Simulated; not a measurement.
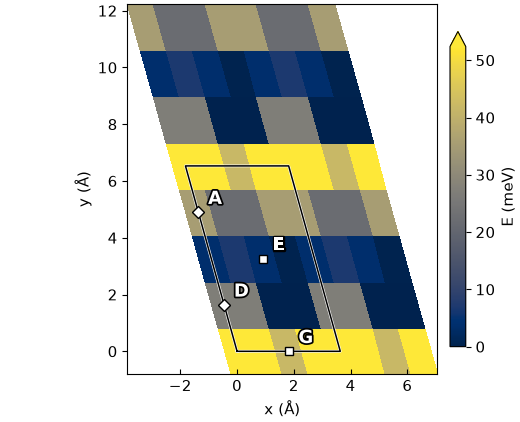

CO on a ZrS₂(011) slab cut from the P-3m1 phase, its upper half relaxed before the scan (6 atoms of substrate and one adsorbate in a 1 × 1 cell). 
- CO (O end down) is moved over the surface cell at a fixed height above a rigid substrate; the origin of the map has the adsorbate above S6; the height is held at 2.90 Å.
- Places are given modulo a cell vector. The map is drawn in real space over the plane of the surface.
- The grid has 4 × 4 points; 10 points were computed and 6 follow by symmetry.
- Energies are in meV, from the lowest grid point.
- With one adsorbate in each 1 × 1 cell, its nearest image is 3.6 Å away, so neighbouring adsorbates interact. At a fixed height the lowest place need not be the adsorption site.
- The calculation used DFT PBE+D3(BJ), scalar-relativistic, plane waves, PAW. Settings: cutoff 420 eV, k-mesh 8×4×1, gaussian smearing 0.05 eV, no spin polarisation.

The picture shows one coloured cell a grid point, the outline of one cell of the 2 × 2 shown, one colour for all values above the top of the scale, lettered points.

Rank the lettered points by energy, lowest first.

Answer. E (3.6 meV), D (27 meV), A (35 meV), G (42 meV).

PAW datasets: the set soft_1.

Cost: the run behind this (8 atoms in its input) took 8.4 min (wall time) on one thread of Arm Neoverse V1. Launch command: `dft run input.yaml --threads 1 --pin off --max-ram 3072MiB --backend cpu --events-out ev --progress --plain --runs-dir out`. The host was shared, and the program was a development build.
